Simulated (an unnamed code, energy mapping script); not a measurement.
# LiVS2: exchange couplings from total energies

Wanted: the magnetic order of LiVS2, its couplings and an estimate of its ordering temperature, by PBEsol+U (3.84 eV).

Calculated with the unnamed code; PBEsol with U = 3.84 eV on V d, ortho-atomic projectors, k-point spacing 0.12 1/Å, standard search for lower states, broyden mixing with step 0.1; plane waves, U on orthogonalised atomic orbitals unless named otherwise, collinear spin, no spin–orbit coupling.

### 1. The starting structure

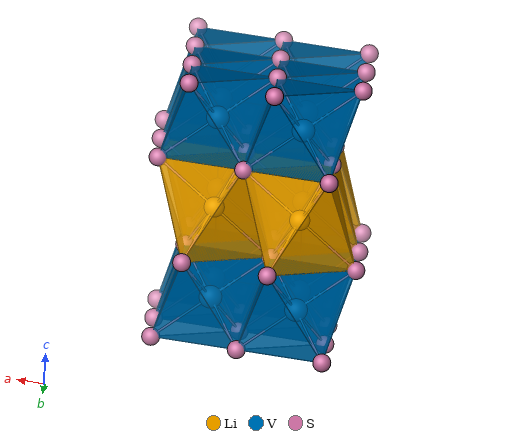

Start, viewed from a free direction; lithium orange, vanadium blue, sulfur pink. 1×2×1 cells are drawn. Some periodic images of atoms are drawn too.

Structure file:

```cif
data_structure
_symmetry_space_group_name_H-M 'P 1'
_symmetry_Int_Tables_number 1
_cell_length_a 3.3803
_cell_length_b 3.3803
_cell_length_c 6.1381
_cell_angle_alpha 90.000
_cell_angle_beta 90.000
_cell_angle_gamma 120.000
_cell_volume 60.74
loop_
_atom_site_label
_atom_site_type_symbol
_atom_site_fract_x
_atom_site_fract_y
_atom_site_fract_z
_atom_site_occupancy
Li1 Li 0.00000 0.00000 0.50000 1
V2 V 0.00000 0.00000 0.00000 1
S3 S 0.33333 0.66667 0.23500 1
S4 S 0.66667 0.33333 0.76500 1
```

The U corrects the self-interaction that lets semilocal functionals spread d and f electrons too far. Its value here is typed, not computed. Settings are also changed on purpose: k-point spacing 0.12 1/Å, standard search for lower states, broyden mixing with step 0.1.

### 2. Probe run

One run in the crystal's own cell, under PBE with U = 2.88 eV on V d, ortho-atomic projectors, shows which elements keep a moment. Transition or f elements with 0.3 μB or more enter the spin model; moments induced on other atoms do not.

input.yaml

```yaml
crystal:
  lattice:
    - [3.3803, 0.0, 0.0]
    - [-1.69015, 2.927425672, 0.0]
    - [0.0, 0.0, 6.1381]
  atoms:
    - { symbol: Li, position: [0.0, 0.0, 0.5] }
    - { symbol: V, position: [0.0, 0.0, 0.0], spin: 2.0 }
    - { symbol: S, position: [0.333333333, 0.666666667, 0.235] }
    - { symbol: S, position: [0.666666667, 0.333333333, 0.765] }
magnetization:
  spin_polarized: true
kpoints:
  mp_grid: { grid: [9, 9, 4] }
hamiltonian:
  xc: pbe
  hubbard:
    sites: [{ species: V, l: d, u_eff: 2.88 }]
    projectors: ortho-atomic
scf:
  occupations: { method: fermi_dirac, width: 0.05 }
output:
  eigenvalues: true
```

Launch:

```bash
> dft run input.yaml --threads 4 --pin off --max-ram 8192MiB --backend cpu --events-out ev --progress --plain --runs-dir out
```

Numbers of over 12 decimals in the logs are rounded to 6 here.

Output:

```text
Engine: dft, aarch64-unknown-linux-gnu
Pseudopotentials: kind: paw
Pseudopotential: Li, paw, valence charge 3, recommended cutoff 420 eV (normal), Li.paw
Pseudopotential: V, paw, valence charge 13, recommended cutoff 420 eV (normal), V.paw
Pseudopotential: S, paw, valence charge 6, recommended cutoff 420 eV (normal), S.paw
Functional definition: PBE
  parameter kappa = 0.804
  parameter beta = 0.066725
  exchange = pbe_x(kappa = kappa, mu = beta*pi^2/3)
  correlation = pbe_c(beta = beta)
Crystal: 4 atoms, lattice volume = 60.740 Å³
Basis set: ecut = 420 eV, 1185 PW (Γ)
Bands: 19, of which v1, the nominal top of the filled ones, is band 14 counted from 1 (13 counted from 0)
Symmetry: 12 space group operations
Space group: P-3m1 (ITA 164), of the structure as read, at distance tolerance 3.9e-5 Å
Magnetic group: BNS 164.85 (UNI 1315), of the structure as read, at distance tolerance 3.9e-5 Å
k-points: 43 of 324
Non-local potential: Li, projectors of the file, l = 0: 3, l = 1: 2, l = 2: 1
Non-local potential: V, projectors of the file, l = 0: 3, l = 1: 2, l = 2: 3, l = 3: 1
Non-local potential: S, projectors of the file, l = 0: 2, l = 1: 2, l = 2: 2
PAW form: soft (Blöchl's): semilocal exchange-correlation on the pseudo side does not see the compensation charge
PAW one-centre angular grid: Li, 110 points (default); XC on 64 Gauss nodes
PAW one-centre angular grid: V, 590 points (default); XC on 64 Gauss nodes
PAW one-centre angular grid: S, 110 points (default); XC on 64 Gauss nodes
Initial density: superposition of atomic densities (chi_scale 0.1, normalization cell, long waves kept (reshape's long-wave potential 0.01 eV rms))
Starting moments: Σ|m| = 2 μB on 1 of 4 sites
Initial wavefunctions: pseudopotential atomic-orbital guess
Functional: x = pbe(κ = 0.804, μ = 0.219515), c = pbe(β = 0.066725)
SCF iter   1: F=—  HF=-4922.820359 eV  |F-HF|=—  |Δ(HF+E_count)|=         —  Δρ=4.21e-2 (↑4.21e-2 ↓2.38e-2)  dr2=2.58e0  dr2_m=1.93e-1  M=2.015 μB ∫|m|=2.738 μB  β_m=1.00  ethr=3.10e-3  ⟨swp⟩=5.0  Hψ=7271  notcnv=0
preconditioner: auto → Kerker (q_TF=auto, 2.398 Å⁻¹)  [metal: Δε(μ)=0.010 eV  Ē_g=7.836 eV  σ=0.050 eV  W_gap=0.05  n_scr=22 (ndim 8)  ℏωp=20.2 eV  f_vac=0.000  D(μ)=4.34/eV (n_scr^D=36)]
spin=Collinear: Kerker preconditioning applied to the charge; magnetization (m = ρ↑ − ρ↓) channel mixes plain (no charge-response kernel on spin).
SCF iter   2: F=—  HF=-4922.924741 eV  |F-HF|=—  |Δ(HF+E_count)|=   1.04e-1  Δρ=1.25e-2 (↑1.24e-2 ↓1.25e-2)  dr2=2.86e-1  dr2_m=1.39e-2  M=2.000 μB ∫|m|=2.683 μB  β_m=0.30  ethr=3.10e-3  ⟨swp⟩=2.8  Hψ=3657  notcnv=0  defer=43
[...]
SCF iter  17: F=—  HF=-4923.440740 eV  |F-HF|=—  |Δ(HF+E_count)|=   2.26e-5  Δρ=1.06e-4 (↑1.06e-4 ↓2.50e-5)  dr2=6.71e-6  dr2_m=1.24e-6  M=2.000 μB ∫|m|=2.201 μB  β_m=0.99  ethr=6.36e-8  ⟨swp⟩=2.1  Hψ=2055  notcnv=0  defer=43
SCF iter  18: F=-4923.440747 eV  HF=-4923.440747 eV  |F-HF|=1.09e-8  |Δ(HF+E_count)|=   7.72e-6  Δρ=4.98e-6 (↑4.98e-6 ↓1.74e-6)  dr2=8.49e-9  dr2_m=3.73e-9  M=2.000 μB ∫|m|=2.201 μB  ethr=3.57e-10  ⟨swp⟩=4.4  Hψ=5850  notcnv=0
SCF 1 converged in 18 iterations: F = -4923.440747 eV  dr2 = 8.49e-9
[...]
Symmetry: 4 space group operations
k-points: 95 of 324
[...]
Starting moments: Σ|m| = 2 μB on 1 of 4 sites; this step starts from the density that it was given
[...]
spin=Collinear: Resta preconditioning applied to the charge; magnetization (m = ρ↑ − ρ↓) channel mixes plain (no charge-response kernel on spin).
[...]
SCF 2 converged in 4 iterations: F = -4923.440747 eV  dr2 = 3.14e-8
an SCF along what the orbitals of the run's state read of its open shells (or to have them read: on a GPU, or by another smearing), with 8 of the crystal's symmetry operations given up (95 k-points in place of 43), reached no lower state that the run goes on to. This is no proof of a minimum
SCF converged after 18 iterations
Magnetization: 2.0000 μB (15.0000 up, 13.0000 down)
Absolute magnetization: 2.2023 μB (∫|ρ↑−ρ↓|, with the PAW one-centre terms)
Spin contamination: 0.0326 ħ² per cell (⟨S²⟩ above its minimum at these occupations)
Per-site moments (μB) at R_I (Å): [(0.00331024, 1.047996), (1.751776, 1.001065), (-0.037129, 1.001065), (-0.037129, 1.001065)]
Free energy (F): -4923.440747 eV
Harris-Foulkes:  -4923.440747 eV  (|F-HF|=1.09e-8)
Internal energy: -4923.440665 eV  (E = F + TS)
E sigma→0 (E₀):  -4923.440706 eV
Entropy (-TS):   -0.000082 eV (-0.021 meV/atom)
Fermi energy:    8.794225 eV
--- Per-component energies (eV) ---
  E_band       = -300.241917
  E_kinetic    = 575.054416
  E_local      = -1962.184144  (includes V_loc(G=0)·N_el)
  E_nonlocal   = -20.307780
  E_hartree    = 843.354786
  E_xc         = -337.467417
  E_vxc        = -356.761096  (∫ρ·V_xc dr)
  E_hubbard    = 1.824133  (on-site DFT+U / exact-exchange correction)
  E_vhub       = -1.564622  (the Hubbard potential's part of the band-sum identity)
  E_paw        = -2335.436895  (= ΣΔE_a)
  E_vpaw       = -221.185815  (= ΣTr[D̂ρ^β])
  E_aug_tail   = 0.000289  (compensation charges beyond the density's cutoff)
  E_ewald      = -1688.278053
  E_smearing   = -0.000082  (= −TS)
  E_closure    = -0.000000  (closes the sum)
  Σ components = -4923.440747   (vs F -4923.440747, Δ=0.00e0)
--- Band table (eV; the first three rows and the last of 86) ---
  k-point 0 ↑: bands = [... 10 lower, 6.6322, 6.6322, 7.3889, 8.4204, 8.4204, 8.9593, 11.4037, 11.4037, ... 1 higher]
  k-point 1 ↑: bands = [... 10 lower, 6.4648, 6.6239, 6.6239, 8.3875, 8.3875, 9.3057, 11.4739, 11.4739, ... 1 higher]
  k-point 2 ↑: bands = [... 10 lower, 5.6434, 6.6157, 6.6157, 8.3550, 8.3550, 9.4765, 11.5457, 11.5457, ... 1 higher]
  k-point 42 ↓: bands = [... 10 lower, 5.0538, 6.0231, 6.0231, 10.8672, 11.6224, 11.6224, 12.3135, 12.3135, ... 1 higher]
Occupation matrices written to <dir>
```

Elapsed: 11 s, on 4 threads of Arm Neoverse V1, shared host; peak memory 0.75 GiB; 41 s of CPU time.

Spin moment in the sphere by atom:

```csv
atom,spin moment in the sphere (μB)
Li1,0.00
V2,1.75
S3,-0.04
S4,-0.04
```

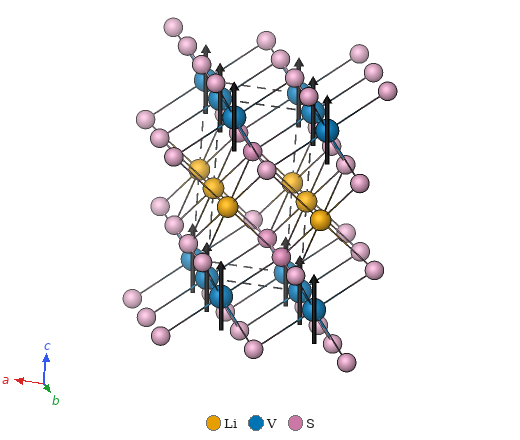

Spin moment in the sphere as arrows, the longest 1.75 μB. Up and down stand for the sign. Arrows give size and sign along the axis of quantisation, drawn up and down the page. 1×2×1 cells are drawn. Some periodic images of atoms are drawn too.

The run ends ferromagnetic; V carries the moments.

### 3. Run 1 (parallel; cell A, 8 atoms)

Each cell gets its own parallel run on the same mesh, so that most of the mesh error cancels in the differences.

input.yaml

```yaml
crystal:
  lattice:
    - [3.3803, 0.0, 0.0]
    - [0.0, 5.854851344, 0.0]
    - [0.0, 0.0, 6.1381]
  atoms:
    - { symbol: Li, position: [0.0, 0.0, 0.5] }
    - { symbol: Li, position: [0.5, 0.5, 0.5] }
    - { symbol: V, position: [0.0, 0.0, 0.0], spin: 2.0 }
    - { symbol: V, position: [0.5, 0.5, 0.0], spin: 2.0 }
    - { symbol: S, position: [0.0, 0.333333334, 0.235] }
    - { symbol: S, position: [0.5, 0.833333333, 0.235] }
    - { symbol: S, position: [0.500000001, 0.166666666, 0.765] }
    - { symbol: S, position: [0.0, 0.666666667, 0.765] }
magnetization:
  spin_polarized: true
kpoints:
  mp_grid: { grid: [16, 9, 9] }
hamiltonian:
  xc: pbesol
  hubbard:
    sites: [{ species: V, l: d, u_eff: 3.84 }]
    projectors: ortho-atomic
scf:
  occupations: { method: fermi_dirac, width: 0.05 }
  lower_state_search: standard
  mixing: { algorithm: broyden, beta: 0.1 }
output:
  eigenvalues: true
```

Output:

```text
Engine: dft, aarch64-unknown-linux-gnu
Pseudopotentials: kind: paw
Pseudopotential: Li, paw, valence charge 3, recommended cutoff 420 eV (normal), Li.paw
Pseudopotential: V, paw, valence charge 13, recommended cutoff 420 eV (normal), V.paw
Pseudopotential: S, paw, valence charge 6, recommended cutoff 420 eV (normal), S.paw
Functional definition: PBEsol
  exchange = pbesol_x
  correlation = pbesol_c
Crystal: 8 atoms, lattice volume = 121.480 Å³
Basis set: ecut = 420 eV, 2377 PW (Γ)
Bands: 38, of which v1, the nominal top of the filled ones, is band 28 counted from 1 (27 counted from 0)
Symmetry: 8 space group operations
Space group: P-3m1 (ITA 164), of the structure as read, at distance tolerance 5.0e-5 Å
Magnetic group: BNS 164.85 (UNI 1315), of the structure as read, at distance tolerance 5.0e-5 Å
k-points: 369 of 1296
Non-local potential: Li, projectors of the file, l = 0: 3, l = 1: 2, l = 2: 1
Non-local potential: V, projectors of the file, l = 0: 3, l = 1: 2, l = 2: 3, l = 3: 1
Non-local potential: S, projectors of the file, l = 0: 2, l = 1: 2, l = 2: 2
PAW form: soft (Blöchl's): semilocal exchange-correlation on the pseudo side does not see the compensation charge
PAW frozen core: V, regenerated for the run's functional, and the local potential with it (the file was generated under x = pbe(κ = 0.804, μ = 0.219515), c = pbe(β = 0.066725))
PAW frozen core: S, regenerated for the run's functional, and the local potential with it (the file was generated under x = pbe(κ = 0.804, μ = 0.219515), c = pbe(β = 0.066725))
PAW one-centre angular grid: Li, 110 points (default); XC on 64 Gauss nodes
PAW one-centre angular grid: V, 590 points (default); XC on 64 Gauss nodes
PAW one-centre angular grid: S, 110 points (default); XC on 64 Gauss nodes
Initial density: superposition of atomic densities (chi_scale 0.1, normalization cell, long waves kept (reshape's long-wave potential 0.01 eV rms))
Starting moments: Σ|m| = 4 μB on 2 of 8 sites
Initial wavefunctions: pseudopotential atomic-orbital guess
Functional: x = pbesol(κ = 0.804, μ = 0.123457), c = pbesol(β = 0.046)
SCF iter   1: F=—  HF=-9717.822151 eV  |F-HF|=—  |Δ(HF+E_count)|=         —  Δρ=4.14e-2 (↑4.14e-2 ↓2.12e-2)  dr2=4.37e0  dr2_m=4.41e-1  M=4.021 μB ∫|m|=5.702 μB  β_m=1.00  ethr=3.10e-3  ⟨swp⟩=7.6  Hψ=115862  notcnv=0  defer=15
preconditioner: auto → Kerker (q_TF=auto, 2.398 Å⁻¹)  [metal: Δε(μ)=0.000 eV  Ē_g=7.932 eV  σ=0.050 eV  W_gap=0.00  n_scr=38 (ndim 8)  ℏωp=20.2 eV  f_vac=0.000  D(μ)=8.26/eV (n_scr^D=86)]
spin=Collinear: Kerker preconditioning applied to the charge; magnetization (m = ρ↑ − ρ↓) channel mixes plain (no charge-response kernel on spin).
[...]
Symmetry: 4 space group operations
[...]
Starting moments: Σ|m| = 4 μB on 2 of 8 sites; this step starts from the density that it was given
[...]
spin=Collinear: Resta preconditioning applied to the charge; magnetization (m = ρ↑ − ρ↓) channel mixes plain (no charge-response kernel on spin).
[...]
SCF 2 converged in 4 iterations: F = -9719.503405 eV  dr2 = 7.30e-9
WARN: the run takes no state from an SCF along what the orbitals of the run's state read of its open shells (or to have them read: on a GPU, or by another smearing), with 4 of the crystal's symmetry operations given up: the memory left no room for the minimisation of its SCF, so that no field was tried
[...]
spin=Collinear: Resta preconditioning applied to the charge; magnetization (m = ρ↑ − ρ↓) channel mixes plain (no charge-response kernel on spin).
[...]
an SCF along what the orbitals of the run's state read of its open shells (or to have them read: on a GPU, or by another smearing), with 4 of the crystal's symmetry operations given up, reached no lower state that the run goes on to. This is no proof of a minimum
[...]
spin=Collinear: Kerker preconditioning applied to the charge; magnetization (m = ρ↑ − ρ↓) channel mixes plain (no charge-response kernel on spin).
[...]
spin-set hold was let go at iteration 30 (at or past its limit, not by a criterion on the site moments or on the charge that they waited for): the magnetisation degrees of freedom join the quasi-Newton model from the next iteration; the mixer history was flushed
[...]
Step cancelled. What follows is not a result of the run: it is the report of the last solve that finished, which converged after 4 SCF iterations.
Magnetization: 4.0000 μB (30.0000 up, 26.0000 down)
Absolute magnetization: 4.5288 μB (∫|ρ↑−ρ↓|, with the PAW one-centre terms)
Spin contamination: 0.0847 ħ² per cell (⟨S²⟩ above its minimum at these occupations)
Per-site moments (μB) at R_I (Å): [(0.00132373, 1.047996), (0.00132373, 1.047996), (1.788584, 1.001065), (1.788584, 1.001065), (-0.051940, 1.001065), (-0.051940, 1.001065), (-0.051940, 1.001065), (-0.051940, 1.001065)]
Free energy (F): -9719.503405 eV
Harris-Foulkes:  -9719.503405 eV  (|F-HF|=5.87e-9)
Internal energy: -9719.503384 eV  (E = F + TS)
E sigma→0 (E₀):  -9719.503394 eV
Entropy (-TS):   -0.000021 eV (-0.003 meV/atom)
Fermi energy:    8.817180 eV
--- Per-component energies (eV) ---
  E_band       = -602.728910
  E_kinetic    = 1147.911896
  E_local      = -3922.211235  (includes V_loc(G=0)·N_el)
  E_nonlocal   = -36.924993
  E_hartree    = 1681.375976
  E_xc         = -667.940559
  E_vxc        = -710.942302  (∫ρ·V_xc dr)
  E_hubbard    = 4.700231  (on-site DFT+U / exact-exchange correction)
  E_vhub       = -4.403836  (the Hubbard potential's part of the band-sum identity)
  E_paw        = -4550.406313  (= ΣΔE_a)
  E_vpaw       = -438.910971  (= ΣTr[D̂ρ^β])
  E_aug_tail   = 0.000565  (compensation charges beyond the density's cutoff)
  E_ewald      = -3376.556106
  E_core_change = 0.547155  (= ΣΔE_core)
  E_smearing   = -0.000021  (= −TS)
  E_closure    = 0.000000  (closes the sum)
  Σ components = -9719.503405   (vs F -9719.503405, Δ=0.00e0)
End of that report.
Error: SIGTERM received: cancelled by the caller after 43 completed SCF iterations
```

The job ended after 12 min (4 threads; peak memory 7 GiB).

The run was stopped unfinished when the time set aside for it ran out, so what it printed is not taken as a result.

[end of part 1 of 2]

[Logs and program files are shortened in this print: banners, set-up blocks, solver, clock and traceback lines can be left out without a mark of their own.]

[Logs are printed without paths, hosts, clocks, repeated set-up lines and the standing remarks that a program may print on its own settings, such as how far it seeks lower states.]

[Hosts, paths, dates, database ids (printed as entryN), source tags and the programs' standing remarks are cut or masked in the printed files.]

[Where a cell is said to come from a database of computed structures, the database is the Materials Project.]
